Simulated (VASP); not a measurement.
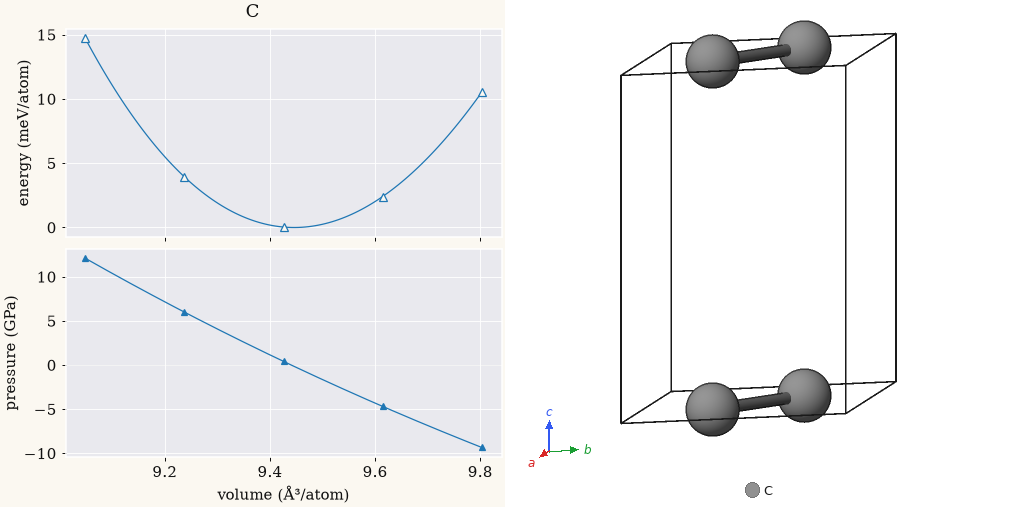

Plotted: energy and pressure against volume for C, space group P6/mmm (No. 191). The conventional cell is drawn beside the plot.

Structure:
```yaml
crystal:
  lattice:
    - [2.44545, 0.00000, 0.00000]
    - [-1.22272, 2.11782, 0.00000]
    - [0.00000, 0.00000, 3.63996]
  atoms:
    - { symbol: C, position: [0.66667, 0.33333, 0.00000] }
    - { symbol: C, position: [0.33333, 0.66667, 0.00000] }
```

Computed with VASP 6.6.1: plane-wave DFT, no spin polarisation; energies at scaled volumes of the given cell, shape and fractions fixed, counted from the fit's minimum, third-order Birch-Murnaghan fit. Level: LDA.

- k mesh: 10×10×4
- occupations: Fermi–Dirac
- smearing width: 0.05 eV
- potentials: VASP PAW LDA potentials, recommended
- wave cutoff: 520 eV

Give the fitted equation-of-state parameters.

A third-order Birch–Murnaghan fit gives V0 = 9.45 Å³/atom, B0 = 265 GPa and B′ = 3.5.

How does the pressure vary with volume?

It falls from 12.10 GPa at volume 9.0487 Å³/atom to −9.33 GPa at 9.8027 Å³/atom, and changes sign near 9.44 Å³/atom.

Keep in mind: coarse k mesh; shape and atomic fractions are frozen while scaling, which makes layered, chain and framework solids too stiff.

The computed values:

| volume (Å³/atom) | energy (meV/atom) | pressure (GPa) |
| --- | --- | --- |
| 9.0487 | 14.72 | 12.10 |
| 9.2372 | 3.94 | 6.00 |
| 9.4257 | 0.04 | 0.42 |
| 9.6142 | 2.40 | −4.68 |
| 9.8027 | 10.51 | −9.33 |

Run times: 6 timed runs behind this (LDA equation of state; inputs of 2 atoms) took 4.7 to 24 s of wall time each (median 5 s), on one MPI rank of Intel Xeon Platinum 8259CL (Skylake/Cascade Lake). Launch command: `mpirun -np 1 vasp_std > vasp.out`. The hosts were shared with other jobs.
